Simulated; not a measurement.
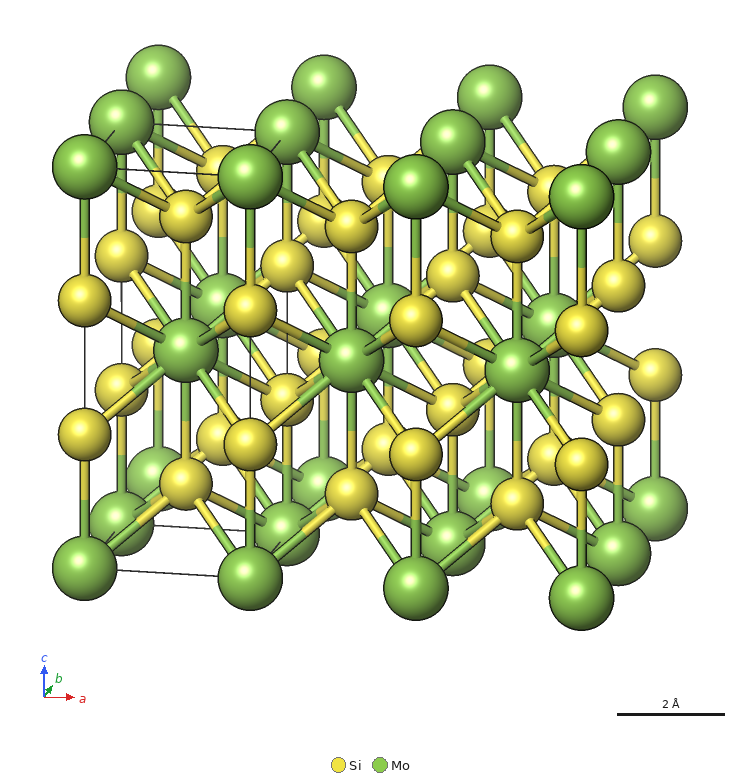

Fig. 1: The structure as given in the input (ball-and-stick view of the cell 2 times as large as that of the calculation, set on its symmetry axes, repeated 3 × 2 × 1, seen slightly off an axis). An atom can appear more than once, as a periodic image.

## Geometry relaxation of MoSi$_{2}$ (part 1 of 2)

- system: MoSi$_{2}$ (I4/mmm, 3 atoms in the cell)
- method: DFT PBE, scalar-relativistic, plane waves, PAW, no spin polarisation

The structure derives from an entry of the Crystallography Open Database.

Output
```
basis.fft_grid_basis auto: the FFT boxes are laid along the combinations [[1, 0, 1], [0, 1, 1], [0, 0, 1]] of the cell's own vectors, 3.200, 3.200 and 4.535 Å long. The dense box has 24×24×32 points. Along the cell's own vectors, as sized, it would have 32×32×32, 1.78 times as many. Of the 16 symmetry operations that the crystal satisfies within crystal.symmetry.tolerance (time reversal apart; of a slab, those that keep its plane) the dense box along the cell's own vectors carries 16, and the one as laid loses 12 of those. basis.fft_grid_basis: typed keeps the cell's own vectors: state it where this run's energies or levels are differenced outside the engine with another run's, or held beside a run that keeps those vectors.
Engine: dft, aarch64-unknown-linux-gnu
Pseudopotentials: kind: paw
Pseudopotential: Si, paw, valence charge 4, recommended cutoff 420 eV (normal), Si.paw
Pseudopotential: Mo, paw, valence charge 14, recommended cutoff 420 eV (normal), Mo.paw
Functional definition: PBE
  parameter kappa = 0.804
  parameter beta = 0.06672455060314922
  exchange = pbe_x(kappa = kappa, mu = beta*pi^2/3)
  correlation = pbe_c(beta = beta)
Crystal: 3 atoms, lattice volume = 40.248 Å³
Basis set: ecut = 420 eV, 769 PW (Γ), FFT grids on a1+a3, a2+a3, a3, exchange–correlation on 48×48×64 points (8 copies of the dense FFT grid, shifted against one another)
Bands: 15, of which v1, the nominal top of the filled ones, is band 11 counted from 1 (10 counted from 0)
Symmetry: 16 space group operations
Space group: I4/mmm (ITA 139), of the structure as read, at distance tolerance 3.4e-5 Å
k-points: 102 of 1000
Non-local potential: Si, projectors of the file, l = 0: 2, l = 1: 2, l = 2: 2
Non-local potential: Mo, projectors of the file, l = 0: 3, l = 1: 2, l = 2: 2, l = 3: 1
PAW form: soft (Blöchl's): semilocal exchange-correlation on the pseudo side does not see the compensation charge
PAW one-centre angular grid: Si, 110 points (default); XC on 64 Gauss nodes
PAW one-centre angular grid: Mo, 590 points (default); XC on 64 Gauss nodes
Initial density: superposition of atomic densities (neutral atoms: chi_scale 0, normalization atom), corrected by the library's trained network
Initial wavefunctions: pseudopotential atomic-orbital guess
Functional: x = pbe(κ = 0.804, μ = 0.2195149727645171), c = pbe(β = 0.06672455060314922)
SCF iter   1: F=—  HF=-6229.116406 eV  |F-HF|=—  |Δ(HF+E_count)|=         —  Δρ=4.41e-3  dr2=7.18e-3  ethr=1.77e-3  ⟨swp⟩=5.4  Hψ=8773  notcnv=0
preconditioner: auto → Kerker (q_TF=auto, 2.467 Å⁻¹)  [metal: Δε(μ)=0.005 eV  Ē_g=7.723 eV  σ=0.050 eV  W_gap=0.06  n_scr=10 (ndim 8)  ℏωp=21.9 eV  f_vac=0.000  D(μ)=0.67/eV (n_scr^D=2)]
SCF iter   2: F=—  HF=-6229.115538 eV  |F-HF|=—  |Δ(HF+E_count)|=   8.68e-4  Δρ=2.35e-3  dr2=2.13e-3  ethr=3.26e-5  ⟨swp⟩=1.2  Hψ=2378  notcnv=0
SCF iter   3: F=—  HF=-6229.115154 eV  |F-HF|=—  |Δ(HF+E_count)|=   3.84e-4  Δρ=4.39e-4  dr2=1.46e-4  ethr=9.69e-6  ⟨swp⟩=2.7  Hψ=2569  notcnv=0
SCF iter   4: F=—  HF=-6229.115124 eV  |F-HF|=—  |Δ(HF+E_count)|=   3.01e-5  Δρ=1.39e-4  dr2=6.01e-6  ethr=6.61e-7  ⟨swp⟩=2.2  Hψ=2006  notcnv=0
SCF iter   5: F=—  HF=-6229.115113 eV  |F-HF|=—  |Δ(HF+E_count)|=   1.14e-5  Δρ=2.62e-5  dr2=2.48e-7  ethr=2.73e-8  ⟨swp⟩=2.1  Hψ=2154  notcnv=0
SCF iter   6: F=-6229.115113 eV  HF=-6229.115113 eV  |F-HF|=1.18e-9  |Δ(HF+E_count)|=   7.92e-9  Δρ=4.29e-6  dr2=5.25e-9  ethr=4.55e-10  ⟨swp⟩=4.9  Hψ=6181  notcnv=0
SCF 1 converged in 6 iterations: F = -6229.115113 eV  dr2 = 5.25e-9
  greatest PAW one-centre occupation: 0.998 electrons in one spin orbital (limit 2), on the Mo atom at site 2 (counted from 0), in its partial waves of l = 0
relax step   1: F+E_penalty+E_count = -6229.11511251 eV  Δ(F+E_penalty+E_count) = +0.000e0 eV  max|allowed force component| = 3.138e-1 eV/Å  Δτ_max = 0.0000 Å  P = +2.254 GPa  Ω = 40.248 Å³  fix = [volume]  reactions: volume +2.254 GPa  (6 SCF iters, dr2 threshold 1.00e-7 eV, accepted)
Basis set: ecut = 420 eV, 785 PW (Γ), FFT grids on a1+a3, a2+a3, a3, exchange–correlation on 48×48×64 points (8 copies of the dense FFT grid, shifted against one another)
Initial density: handed on by an earlier stage of this run
Initial wavefunctions: those handed on with the density
iter 1 solved again at ethr=2.49e-6 eV; its pass at ethr=3.10e-3 eV (dr2=5.48e-4 eV) is discarded
SCF iter   1: F=—  HF=-6229.120741 eV  |F-HF|=—  |Δ(HF+E_count)|=         —  Δρ=1.13e-3  dr2=5.62e-4  ethr=2.49e-6  ⟨swp⟩=2.0  Hψ=9393  notcnv=0
preconditioner: auto → none  [insulator: Δε(μ)=0.131 eV  Ē_g=7.727 eV  σ=0.050 eV  W_gap=0.75  n_scr=10 (ndim 8)  ℏωp=21.9 eV  f_vac=0.000  D(μ)=0.36/eV (n_scr^D=0)  ε∞_Penn≈9.0]
SCF iter   2: F=—  HF=-6229.120601 eV  |F-HF|=—  |Δ(HF+E_count)|=   1.40e-4  Δρ=4.22e-4  dr2=3.20e-5  ethr=2.49e-6  ⟨swp⟩=2.0  Hψ=2101  notcnv=0
SCF iter   3: F=—  HF=-6229.120585 eV  |F-HF|=—  |Δ(HF+E_count)|=   1.55e-5  Δρ=1.43e-4  dr2=3.62e-6  ethr=1.45e-7  ⟨swp⟩=2.0  Hψ=2038  notcnv=0
iter 4 did not close the SCF: its close was put off for the readings that it lacked (scf_convergence_deferred on its scf_iter line)
SCF iter   4: F=-6229.120585 eV  HF=-6229.120585 eV  |F-HF|=1.92e-9  |Δ(HF+E_count)|=   1.50e-7  Δρ=2.08e-5  dr2=7.72e-8  ethr=1.65e-8  ⟨swp⟩=2.1  Hψ=2119  notcnv=0
iter 5 did not close the SCF: its close was put off for the readings that it lacked (scf_convergence_deferred on its scf_iter line)
SCF iter   5: F=-6229.120585 eV  HF=-6229.120585 eV  |F-HF|=5.74e-10  |Δ(HF+E_count)|=   7.67e-9  Δρ=2.39e-6  dr2=1.56e-9  ethr=3.51e-10  ⟨swp⟩=2.4  Hψ=2158  notcnv=0
SCF iter   6: F=-6229.120585 eV  HF=-6229.120585 eV  |F-HF|=6.37e-12  |Δ(HF+E_count)|=  8.28e-11  Δρ=4.71e-7  dr2=3.24e-11  ethr=7.10e-12  ⟨swp⟩=1.1  Hψ=4381  notcnv=0
SCF 2 converged in 6 iterations: F = -6229.120585 eV  dr2 = 3.24e-11
relax step   2: F+E_penalty+E_count = -6229.12058527 eV  Δ(F+E_penalty+E_count) = -5.473e-3 eV  max|allowed force component| = 5.742e-2 eV/Å  Δτ_max = 0.0136 Å  P = +2.568 GPa  Ω = 40.248 Å³  energy of the carried Pulay correction = -1.642e-18 eV  fix = [volume]  reactions: volume +2.568 GPa  (6 SCF iters, dr2 threshold 3.00e-7 eV, accepted)
iter 1 solved again at ethr=1.67e-6 eV; its pass at ethr=3.10e-3 eV (dr2=3.67e-4 eV) is discarded
SCF iter   1: F=—  HF=-6229.120832 eV  |F-HF|=—  |Δ(HF+E_count)|=         —  Δρ=7.18e-4  dr2=4.63e-4  ethr=1.67e-6  ⟨swp⟩=2.0  Hψ=9295  notcnv=0
preconditioner: auto → none  [insulator: Δε(μ)=0.140 eV  Ē_g=7.726 eV  σ=0.050 eV  W_gap=0.80  n_scr=10 (ndim 8)  ℏωp=21.9 eV  f_vac=0.000  D(μ)=0.36/eV (n_scr^D=0)  ε∞_Penn≈9.0]
SCF iter   2: F=—  HF=-6229.120700 eV  |F-HF|=—  |Δ(HF+E_count)|=   1.31e-4  Δρ=1.68e-4  dr2=8.59e-6  ethr=1.67e-6  ⟨swp⟩=2.0  Hψ=2184  notcnv=0
SCF iter   3: F=—  HF=-6229.120686 eV  |F-HF|=—  |Δ(HF+E_count)|=   1.47e-5  Δρ=7.60e-5  dr2=1.30e-6  ethr=3.91e-8  ⟨swp⟩=2.6  Hψ=2236  notcnv=0
iter 4 did not close the SCF: its close was put off for the readings that it lacked (scf_convergence_deferred on its scf_iter line)
SCF iter   4: F=-6229.120686 eV  HF=-6229.120686 eV  |F-HF|=3.03e-9  |Δ(HF+E_count)|=   6.13e-8  Δρ=1.09e-5  dr2=2.06e-8  ethr=5.93e-9  ⟨swp⟩=2.1  Hψ=2311  notcnv=0
iter 5 did not close the SCF: its close was put off for the readings that it lacked (scf_convergence_deferred on its scf_iter line)
SCF iter   5: F=-6229.120686 eV  HF=-6229.120686 eV  |F-HF|=9.09e-13  |Δ(HF+E_count)|=   6.13e-9  Δρ=1.67e-6  dr2=5.18e-10  ethr=9.38e-11  ⟨swp⟩=2.8  Hψ=2608  notcnv=0
SCF iter   6: F=-6229.120686 eV  HF=-6229.120686 eV  |F-HF|=2.73e-12  |Δ(HF+E_count)|=  1.28e-10  Δρ=2.18e-7  dr2=7.83e-12  ethr=2.36e-12  ⟨swp⟩=1.0  Hψ=4441  notcnv=0
SCF 3 converged in 6 iterations: F = -6229.120686 eV  dr2 = 7.83e-12
relax step   3: F+E_penalty+E_count = -6229.12068553 eV  Δ(F+E_penalty+E_count) = -1.003e-4 eV  max|allowed force component| = 2.913e-2 eV/Å  Δτ_max = 0.0047 Å  P = +2.577 GPa  Ω = 40.248 Å³  energy of the carried Pulay correction = +5.846e-16 eV  fix = [volume]  reactions: volume +2.577 GPa  (6 SCF iters, dr2 threshold 3.00e-7 eV, accepted)
iter 1 solved again at ethr=3.01e-7 eV; its pass at ethr=3.10e-3 eV (dr2=6.63e-5 eV) is discarded
SCF iter   1: F=—  HF=-6229.120926 eV  |F-HF|=—  |Δ(HF+E_count)|=         —  Δρ=3.20e-4  dr2=8.61e-5  ethr=3.01e-7  ⟨swp⟩=2.0  Hψ=9140  notcnv=0
preconditioner: auto → none  [insulator: Δε(μ)=0.131 eV  Ē_g=7.728 eV  σ=0.050 eV  W_gap=0.76  n_scr=10 (ndim 8)  ℏωp=21.9 eV  f_vac=0.000  D(μ)=0.36/eV (n_scr^D=0)  ε∞_Penn≈9.0]
SCF iter   2: F=—  HF=-6229.120889 eV  |F-HF|=—  |Δ(HF+E_count)|=   3.71e-5  Δρ=7.48e-5  dr2=1.83e-6  ethr=3.01e-7  ⟨swp⟩=2.0  Hψ=2186  notcnv=0
iter 3 did not close the SCF: its close was put off for the readings that it lacked (scf_convergence_deferred on its scf_iter line)
SCF iter   3: F=-6229.120888 eV  HF=-6229.120888 eV  |F-HF|=5.66e-8  |Δ(HF+E_count)|=   3.88e-7  Δρ=3.14e-5  dr2=2.46e-7  ethr=8.30e-9  ⟨swp⟩=2.6  Hψ=2311  notcnv=0
iter 4 did not close the SCF: its close was put off for the readings that it lacked (scf_convergence_deferred on its scf_iter line)
SCF iter   4: F=-6229.120888 eV  HF=-6229.120888 eV  |F-HF|=1.06e-9  |Δ(HF+E_count)|=   2.19e-8  Δρ=4.88e-6  dr2=3.74e-9  ethr=1.12e-9  ⟨swp⟩=2.3  Hψ=2285  notcnv=0
iter 5 did not close the SCF: its close was put off for the readings that it lacked (scf_convergence_deferred on its scf_iter line)
SCF iter   5: F=-6229.120888 eV  HF=-6229.120888 eV  |F-HF|=7.28e-12  |Δ(HF+E_count)|=   1.80e-9  Δρ=7.64e-7  dr2=1.13e-10  ethr=1.70e-11  ⟨swp⟩=2.5  Hψ=2658  notcnv=0
SCF iter   6: F=-6229.120888 eV  HF=-6229.120888 eV  |F-HF|=9.09e-13  |Δ(HF+E_count)|=  2.55e-11  Δρ=1.08e-7  dr2=2.27e-12  ethr=1.00e-12  ⟨swp⟩=1.0  Hψ=4148  notcnv=0
SCF 4 converged in 6 iterations: F = -6229.120888 eV  dr2 = 2.27e-12
relax step   4: F+E_penalty+E_count = -6229.12088840 eV  Δ(F+E_penalty+E_count) = -2.029e-4 eV  max|allowed force component| = 6.163e-4 eV/Å  Δτ_max = 0.0016 Å  P = +2.585 GPa  Ω = 40.248 Å³  fix = [volume]  reactions: volume +2.585 GPa  (6 SCF iters, dr2 threshold 3.00e-7 eV, accepted)
Initial wavefunctions: pseudopotential atomic-orbital guess (no wavefunctions were taken with the density)
iter 1 solved again at ethr=2.59e-8 eV; its pass at ethr=3.10e-3 eV (dr2=5.69e-6 eV) is discarded
SCF iter   1: F=—  HF=-6229.120901 eV  |F-HF|=—  |Δ(HF+E_count)|=         —  Δρ=4.49e-5  dr2=1.75e-8  ethr=2.59e-8  ⟨swp⟩=3.1  Hψ=13293  notcnv=0
preconditioner: auto → none  [insulator: Δε(μ)=0.133 eV  Ē_g=7.728 eV  σ=0.050 eV  W_gap=0.76  n_scr=10 (ndim 8)  ℏωp=21.9 eV  f_vac=0.000  D(μ)=0.36/eV (n_scr^D=0)  ε∞_Penn≈9.0]
SCF iter   2: F=—  HF=-6229.120890 eV  |F-HF|=—  |Δ(HF+E_count)|=   1.13e-5  Δρ=2.25e-5  dr2=4.34e-9  ethr=7.94e-11  ⟨swp⟩=2.0  Hψ=2276  notcnv=0
iter 3 did not close the SCF: its close was put off for the readings that it lacked (scf_convergence_deferred on its scf_iter line)
SCF iter   3: F=-6229.120890 eV  HF=-6229.120890 eV  |F-HF|=1.32e-10  |Δ(HF+E_count)|=   3.32e-7  Δρ=7.21e-7  dr2=1.01e-10  ethr=1.97e-11  ⟨swp⟩=1.0  Hψ=1530  notcnv=0
iter 4 did not close the SCF: its close was put off for the readings that it lacked (scf_convergence_deferred on its scf_iter line)
SCF iter   4: F=-6229.120890 eV  HF=-6229.120890 eV  |F-HF|=3.64e-12  |Δ(HF+E_count)|=  1.74e-10  Δρ=1.74e-7  dr2=7.20e-12  ethr=1.00e-12  ⟨swp⟩=1.1  Hψ=1581  notcnv=0
iter 5 did not close the SCF: its close was put off for the readings that it lacked (scf_convergence_deferred on its scf_iter line)
SCF iter   5: F=-6229.120890 eV  HF=-6229.120890 eV  |F-HF|=1.82e-12  |Δ(HF+E_count)|=  1.82e-12  Δρ=6.42e-8  dr2=1.18e-12  ethr=1.00e-12  ⟨swp⟩=1.0  Hψ=1530  notcnv=0
iter 6 did not close the SCF: its close was put off for the readings that it lacked (scf_convergence_deferred on its scf_iter line)
SCF iter   6: F=-6229.120890 eV  HF=-6229.120890 eV  |F-HF|=9.09e-13  |Δ(HF+E_count)|=    0.00e0  Δρ=6.05e-9  dr2=2.86e-14  ethr=1.00e-12  ⟨swp⟩=1.0  Hψ=1530  notcnv=0
SCF iter   7: F=-6229.120890 eV  HF=-6229.120890 eV  |F-HF|=2.73e-12  |Δ(HF+E_count)|=  9.09e-13  Δρ=1.42e-9  dr2=9.93e-16  ethr=1.00e-12  ⟨swp⟩=1.1  Hψ=3481  notcnv=0
SCF 5 converged in 7 iterations: F = -6229.120890 eV  dr2 = 9.93e-16
relax step   5: F+E_penalty+E_count = -6229.12089040 eV  Δ(F+E_penalty+E_count) = -2.007e-6 eV  max|allowed force component| = 6.058e-4 eV/Å  Δτ_max = 0.0000 Å  P = +2.585 GPa  Ω = 40.248 Å³  fix = [volume]  reactions: volume +2.585 GPa  stress off target by 2.66e-3 GPa on what of the cell is left free  SCF on the basis re-selected at this cell (its energy is not comparable with the rows above)  (7 SCF iters)
```

The PBE fixed-volume relaxation behind this (3 atoms in its input) took 8.3 s of wall time on 4 threads of Arm Neoverse N1, with a peak memory of 0.38 GiB. The command was `dft run input.yaml --threads 4 --pin off --max-ram 8192MiB --backend cpu --events-out ev --progress --plain --runs-dir out`. The host was shared, so the time is rough. The program was a development build.
